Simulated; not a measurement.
# Single-point calculation of Al2Ru

- system: Al2Ru (P2/m, 9 atoms in the cell)
- method: DFT PBEsol, scalar-relativistic, plane waves, PAW, PAW set soft_1, no spin polarisation

The structure derives from a Materials Project entry. Figures and captions count atoms from 1; the log counts them from 0 in places.

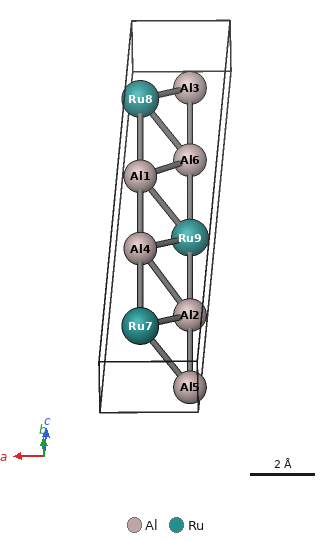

**Figure 1.** The input geometry (ball-and-stick view of the cell of the calculation, seen at an oblique angle; atoms are numbered from 1 in the order of the input).

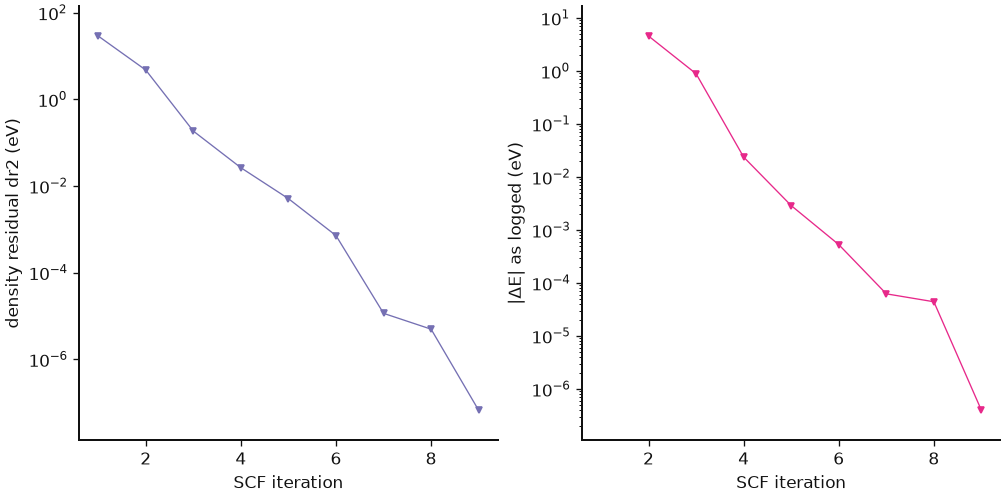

**Figure 2.** Convergence of the self-consistent field: density residual dr2 and size of the energy change against the SCF iteration. The residual falls at every step.

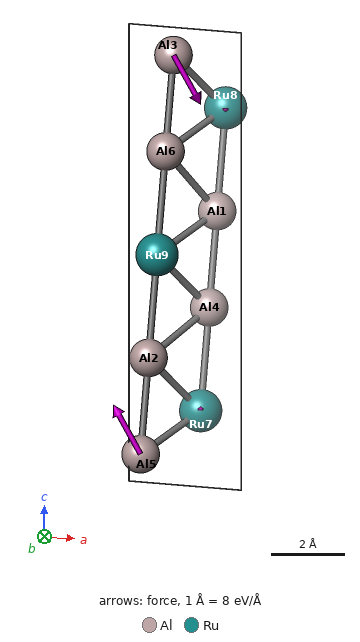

**Figure 3.** Forces on the atoms as pink arrows (ball-and-stick view of the cell of the calculation, along the b axis; atoms are numbered from 1 in the order of the input); the smallest are left out. The largest act on Al3, Al5 (12.66 eV/Å). The geometry is not a stationary point of this energy.

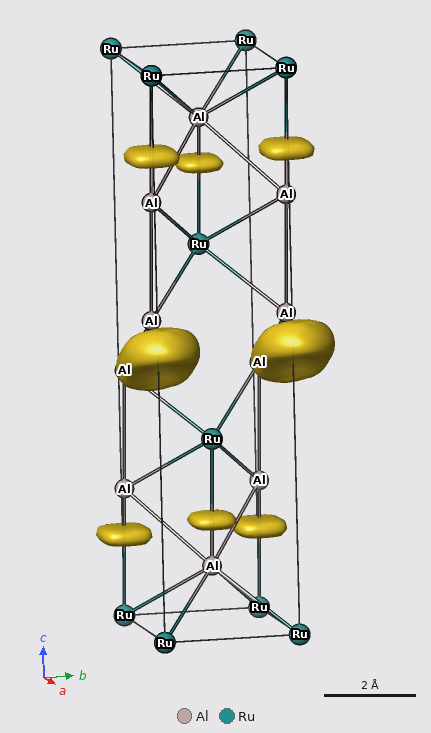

**Figure 4.** Isosurface of the ELF at 0.65 (yellow), seen slightly off an axis. Only the valence region is drawn (cores and ρ < 0.01 e/Å³ removed). Sticks mark near contacts. The outline is the cell set on symmetry axes. The ELF exceeds this value in one region between bonded Al–Al atoms (shared pairs) and four lobes of the valence shell of Al pointing towards Ru, counted in one cell of 9 atoms.  Values along the shortest contacts: Al–Al (1.85 Å): the ELF peaks at about 0.85 between the atoms, as expected for localised, shared-pair bonding. Al–Ru (2.58 Å): the ELF is about 0.40 at the midpoint (no localised pair between them). In a PAW calculation such maps are meaningful between the atoms, not at the nuclei.

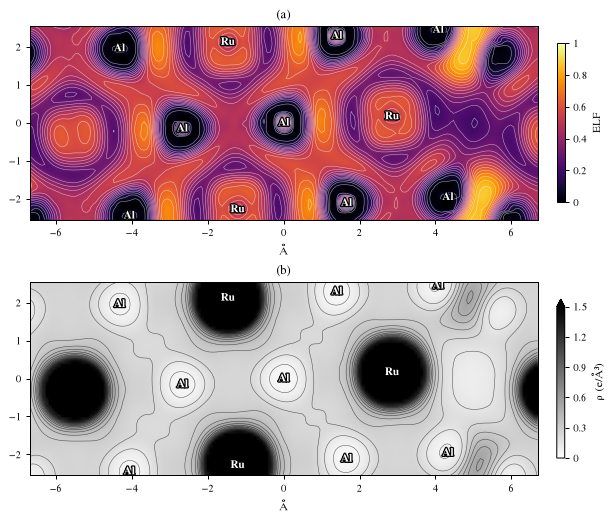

**Figure 5.** (a) ELF; (b) valence electron density on the (110) plane of the conventional cell. The section cuts through Al and Ru sites. Al–Ru (2.58 Å): ρ at the midpoint is about 0.37 e/Å³; the ELF is about 0.40 at the midpoint (no shared electron pair). Al–Ru (2.87 Å): ρ is about 0.29 e/Å³ halfway; the ELF is about 0.50 at the midpoint; no shared electron pair. Away from the nuclei the density in this plane falls to 0.1 e/Å³ at its lowest. The strong features right at Ru lie inside the PAW spheres (semicore, d or f shells) and say nothing about bonding.

The input that produced these results follows, with the program's output.

Input file:
```yaml
crystal:
  lattice:
    - [-3.1212739069, 0.0, 0.0]
    - [0.0, -3.1212739069, 0.0]
    - [1.0404246356, 0.0, 12.6331196183]
  atoms:
    - { symbol: Al, position: [0.7853567801, 0.58335, 0.6060203403] }
    - { symbol: Al, position: [0.174245669, 0.08335, 0.272687007] }
    - { symbol: Al, position: [0.3964678912, 0.08335, 0.9393536737] }
    - { symbol: Al, position: [0.714654331, 0.58335, 0.393912993] }
    - { symbol: Al, position: [0.1035432199, 0.08335, 0.0605796597] }
    - { symbol: Al, position: [0.3257654421, 0.08335, 0.7272463263] }
    - { symbol: Ru, position: [0.6388944444, 0.58335, 0.1666333333] }
    - { symbol: Ru, position: [-0.1388833333, -0.41665, 0.8333] }
    - { symbol: Ru, position: [0.2500055556, 0.08335, 0.4999666667] }
basis:
  ecutwfc: 420
kpoints:
  mp_grid: { grid: [12, 12, 3] }
hamiltonian:
  xc: pbesol
  pseudopotentials: { kind: paw, paw: { folder: soft_1 } }
scf:
  occupations: { method: gaussian, width: 0.15 }
output:
  forces: true
  stress: true
  eigenvalues: true
  write_density: true
  write_potential: true
  elf: true
  volumetric_format: npy
```

Command:
```bash
dft run input.yaml --threads 4 --pin off --max-ram 8192MiB --backend cpu --events-out ev --progress --plain --runs-dir out
```

Log:
```
Warning: [file] the record states the generating functional pbe (its physics header spells it `PBE`), which answers neither for hamiltonian.xc's functional nor for the pbesol family's — results may be inconsistent (PPs are generated against a specific XC)
Warning: [file] the record states the generating functional pbe (its physics header spells it `PBE`), which answers neither for hamiltonian.xc's functional nor for the pbesol family's — results may be inconsistent (PPs are generated against a specific XC)
Engine: dft, aarch64-unknown-linux-gnu
Pseudopotentials: kind: paw
Pseudopotential: Al, paw, valence charge 3, recommended cutoff 420 eV (normal), [file]
Pseudopotential: Ru, paw, valence charge 16, recommended cutoff 420 eV (normal), [file]
Functional definition: PBEsol
  exchange = pbesol_x
  correlation = pbesol_c
Crystal: 9 atoms, lattice volume = 123.076 Å³
Basis set: ecut = 420 eV, 2439 PW (Γ), exchange–correlation on 48×48×180 points (8 copies of the dense FFT grid, shifted against one another)
Bands: 42, of which v1, the nominal top of the filled ones, is band 33 counted from 1 (32 counted from 0)
Symmetry: 4 space group operations
Space group: P2/m (ITA 10), of the structure as read, at distance tolerance 5.0e-5 Å
k-points: 133 of 432
Non-local potential: Al, projectors of the file, l = 0: 2, l = 1: 2, l = 2: 1
Non-local potential: Ru, projectors of the file, l = 0: 3, l = 1: 2, l = 2: 2, l = 3: 1
PAW form: soft (Blöchl's): semilocal exchange-correlation on the pseudo side does not see the compensation charge
PAW frozen core: Al, regenerated for the run's functional, and the local potential with it (the file was generated under x = pbe(κ = 0.804, μ = 0.2195149727645171), c = pbe(β = 0.06672455060314922))
PAW frozen core: Ru, regenerated for the run's functional, and the local potential with it (the file was generated under x = pbe(κ = 0.804, μ = 0.2195149727645171), c = pbe(β = 0.06672455060314922))
PAW one-centre angular grid: Al, 110 points (default); XC on 64 Gauss nodes
PAW one-centre angular grid: Ru, 590 points (default); XC on 64 Gauss nodes
Initial density: superposition of atomic densities (chi_scale 0.1, normalization cell, long waves kept (reshape's long-wave potential 0.00 eV rms))
Initial wavefunctions: pseudopotential atomic-orbital guess
Functional: x = pbesol(κ = 0.804, μ = 0.12345679012345678), c = pbesol(β = 0.046)
SCF iter   1: F=—  HF=-20603.631067 eV  |F-HF|=—  |Δ(HF+E_count)|=         —  Δρ=1.29e-1  dr2=2.89e1  ethr=3.10e-3  ⟨swp⟩=7.7  Hψ=24606  notcnv=0
preconditioner: auto → Kerker (q_TF=auto, 2.459 Å⁻¹)  [metal: Δε(μ)=0.017 eV  Ē_g=6.564 eV  σ=0.150 eV  W_gap=0.06  n_scr=30 (ndim 8)  ℏωp=21.7 eV  f_vac=0.000  D(μ)=1.47/eV (n_scr^D=4)]
SCF iter   2: F=—  HF=-20599.061075 eV  |F-HF|=—  |Δ(HF+E_count)|=    4.57e0  Δρ=5.31e-2  dr2=4.74e0  ethr=3.10e-3  ⟨swp⟩=2.8  Hψ=11727  notcnv=0  defer=363
SCF iter   3: F=—  HF=-20598.173451 eV  |F-HF|=—  |Δ(HF+E_count)|=   8.88e-1  Δρ=9.29e-3  dr2=1.85e-1  ethr=3.10e-3  ⟨swp⟩=2.2  Hψ=8455  notcnv=0  defer=367
SCF iter   4: F=—  HF=-20598.149672 eV  |F-HF|=—  |Δ(HF+E_count)|=   2.38e-2  Δρ=2.23e-3  dr2=2.64e-2  ethr=2.81e-4  ⟨swp⟩=1.6  Hψ=6685  notcnv=0  defer=269
SCF iter   5: F=—  HF=-20598.146779 eV  |F-HF|=—  |Δ(HF+E_count)|=   2.89e-3  Δρ=1.13e-3  dr2=5.10e-3  ethr=3.99e-5  ⟨swp⟩=2.4  Hψ=8786  notcnv=0  defer=269
SCF iter   6: F=—  HF=-20598.146248 eV  |F-HF|=—  |Δ(HF+E_count)|=   5.31e-4  Δρ=2.39e-4  dr2=7.17e-4  ethr=7.72e-6  ⟨swp⟩=1.9  Hψ=6922  notcnv=0  defer=269
SCF iter   7: F=—  HF=-20598.146186 eV  |F-HF|=—  |Δ(HF+E_count)|=   6.25e-5  Δρ=8.60e-5  dr2=1.15e-5  ethr=1.09e-6  ⟨swp⟩=1.5  Hψ=5432  notcnv=0  defer=269
SCF iter   8: F=—  HF=-20598.146141 eV  |F-HF|=—  |Δ(HF+E_count)|=   4.43e-5  Δρ=3.23e-5  dr2=4.96e-6  ethr=1.74e-8  ⟨swp⟩=2.0  Hψ=9299  notcnv=0  defer=269
SCF iter   9: F=-20598.146141 eV  HF=-20598.146141 eV  |F-HF|=5.01e-8  |Δ(HF+E_count)|=   3.97e-7  Δρ=5.41e-6  dr2=6.66e-8  ethr=1.52e-10  ⟨swp⟩=14.8  Hψ=39708  notcnv=0
SCF 1 converged in 9 iterations: F = -20598.146141 eV  dr2 = 6.66e-8
  greatest PAW one-centre occupation: 1.000 electrons in one spin orbital (limit 2), on the Ru atom at site 7 (counted from 0), in its partial waves of l = 0
SCF converged after 9 iterations
Free energy (F): -20598.146141 eV
Harris-Foulkes:  -20598.146141 eV  (|F-HF|=5.01e-8)
Internal energy: -20598.116853 eV  (E = F + TS)
E sigma→0 (E₀):  -20598.131497 eV
Entropy (-TS):   -0.029288 eV (-3.254 meV/atom)
Fermi energy:    13.960718 eV
--- Per-component energies (eV) ---
  E_band       = -437.199680
  E_kinetic    = 1539.792867
  E_local      = -6470.503467  (includes V_loc(G=0)·N_el)
  E_nonlocal   = 1315.228937
  E_hartree    = 2449.871481
  E_xc         = -740.964954
  E_vxc        = -831.301310  (∫ρ·V_xc dr)
  E_paw        = -13067.384809  (= ΣΔE_a)
  E_vpaw       = -890.166975  (= ΣTr[D̂ρ^β])
  E_aug_tail   = 0.001950  (compensation charges beyond the density's cutoff)
  E_ewald      = -5625.033583
  E_core_change = 0.874724  (= ΣΔE_core)
  E_smearing   = -0.029288  (= −TS)
  E_closure    = 0.000000  (closes the sum)
  Σ components = -20598.146141   (vs F -20598.146141, Δ=0.00e0)
--- Forces (eV/Å), atoms counted from 1 ---
  atom   1  Al     0.00986736     0.00000000     0.08155097
  atom   2  Al     0.03104490     0.00000000    -0.33402611
  atom   3  Al    -7.01711771     0.00000000   -10.53423900
  atom   4  Al    -0.00986736     0.00000000    -0.08155097
  atom   5  Al     7.01711771     0.00000000    10.53423900
  atom   6  Al    -0.03104490     0.00000000     0.33402611
  atom   7  Ru     0.10041711     0.00000000     1.00496591
  atom   8  Ru    -0.10041711     0.00000000    -1.00496591
  atom   9  Ru     0.00000000     0.00000000     0.00000000
  max |Σ_I F_I| component: 2.22e-15 eV/Å
--- Stress (GPa, compression-positive) ---
        8.764548      -0.000000      14.562734
       -0.000000      -2.249459      -0.000000
       14.562733      -0.000000      22.334445
  P = ⅓ Tr σ = 9.6165 GPa (96.165 kbar)
--- Band table (eV; the first three rows and the last of 133) ---
  k-point 0: bands = ["-58.6443", "-58.3506", "-58.3506", "-28.6933", "-28.6776", "-28.6166", "-28.4405", "-28.4405", "-28.3532", "-28.3532", "-28.3382", "-28.3367", "2.9912", "3.9310", "3.9841", "6.6089", "6.6386", "8.5962", "9.9156", "10.1660", "10.1743", "11.4191", "11.7368", "11.9715", "11.9928", "12.0039", "12.2069", "12.3443", "12.3768", "12.4996", "12.9057", "13.1641", "13.1721", "15.8883", "17.0479", "17.3579", "17.5835", "18.5379", "18.6201", "18.6253", "18.6534", "19.0374"]
  k-point 1: bands = ["-58.6443", "-58.3506", "-58.3506", "-28.6933", "-28.6776", "-28.6166", "-28.4405", "-28.4405", "-28.3532", "-28.3532", "-28.3382", "-28.3367", "3.0996", "3.4355", "4.6062", "5.7386", "7.5480", "8.3091", "9.9159", "10.1604", "10.1796", "11.4254", "11.7515", "11.9368", "11.9777", "11.9952", "12.2675", "12.2795", "12.4418", "12.4500", "12.9057", "13.1644", "13.1719", "16.2377", "17.1739", "17.2426", "17.5707", "17.7887", "18.0319", "18.6568", "18.7977", "19.4583"]
  k-point 2: bands = ["-58.6438", "-58.3500", "-58.3500", "-28.6925", "-28.6867", "-28.6156", "-28.4397", "-28.4397", "-28.3623", "-28.3622", "-28.3373", "-28.3358", "3.1049", "4.0327", "4.0887", "6.7049", "6.7393", "8.6954", "9.9471", "10.2069", "10.2083", "11.3418", "11.3809", "11.7070", "11.9957", "12.0947", "12.2401", "12.3667", "12.3823", "12.7591", "12.8316", "13.0108", "13.0217", "15.6890", "16.4089", "17.4571", "17.5339", "17.5606", "17.7518", "19.0160", "19.0449", "19.1173"]
  k-point 132: bands = ["-58.6269", "-58.3331", "-58.3331", "-28.8113", "-28.7955", "-28.5901", "-28.5578", "-28.5577", "-28.4720", "-28.4719", "-28.3122", "-28.3114", "7.3143", "7.3196", "7.5717", "8.8965", "8.9682", "9.3111", "9.5294", "9.6802", "10.0337", "10.3906", "10.6715", "10.8514", "11.1242", "11.5199", "11.5722", "12.0829", "12.5013", "13.0341", "13.1874", "14.0595", "14.1376", "14.3523", "14.4120", "14.4155", "14.8567", "15.3524", "15.8267", "16.0645", "16.4870", "17.2808"]
```

Key numbers:

| quantity | value |
| --- | --- |
| outcome | converged |
| space group (tolerance 0.01 Å) | P2/m (10) |
| electrons treated | 66 |
| free energy | −20598.1461 eV |
| Fermi energy | 13.961 eV |
| gap on the k-point mesh | none (metallic) |
| pressure | 9.62 GPa |
| largest force (length of the vector) | 12.657 eV/Å |
| hardware | 4 threads of Arm Neoverse V2, 24 GiB of memory available, shared host |
| wall time | 12 s (CPU time 46 s) |
| peak memory | 0.76 GiB |

Notes:

Warnings of the run: the PAW datasets were made with another functional.
